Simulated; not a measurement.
# Zone-centre vibrations of KF

KF (space group Pm3̄m, No. 221); a = 3.083 Å. The modes were computed with LDA by linear response (a plane-wave cutoff of 420 eV and 8 × 8 × 8 k-points), at the computed lattice constants. Each line is drawn with a width of 6 cm⁻¹, chosen for the plot; the lines are those of transverse modes, and the longitudinal ones of polar modes lie higher.

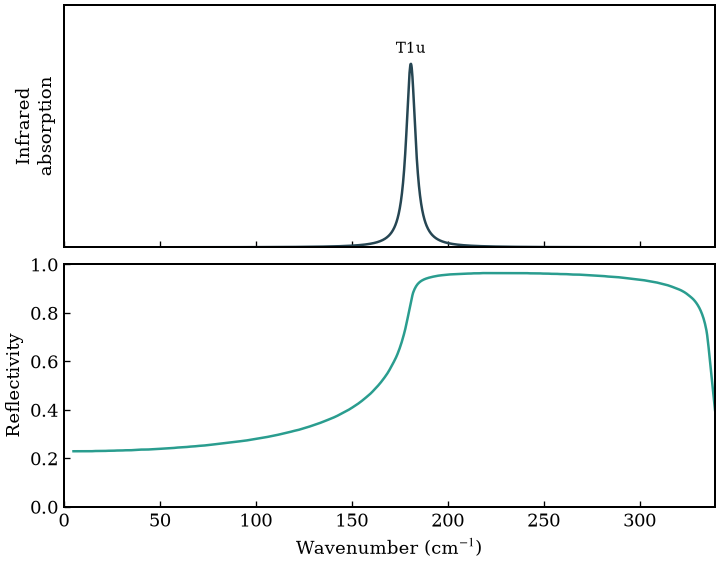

With two atoms in the primitive cell there are 3 optical modes. The two transverse ones lie at 180.8 cm⁻¹; the longitudinal one is lifted by its electric field. The vibrations raise the dielectric constant from 2.31 (electrons alone) to 8.02. By the Lyddane–Sachs–Teller relation the longitudinal partner of the single infrared mode then lies at 337 cm⁻¹. More than 80 % of the light is reflected from about 180 to 330 cm⁻¹: the reststrahlen band. The reflectivity treats each mode as an oscillator whose damping is assumed to be 2 % of its frequency.

This is not the usual form of KF, which has the space group Fm3̄m.

The run (DFPT phonons, LDA, KF, 2 atoms, k-mesh 8×8×8, cutoff 420 eV) took 5.7 s on 2 threads of Arm Neoverse V1, shared host.
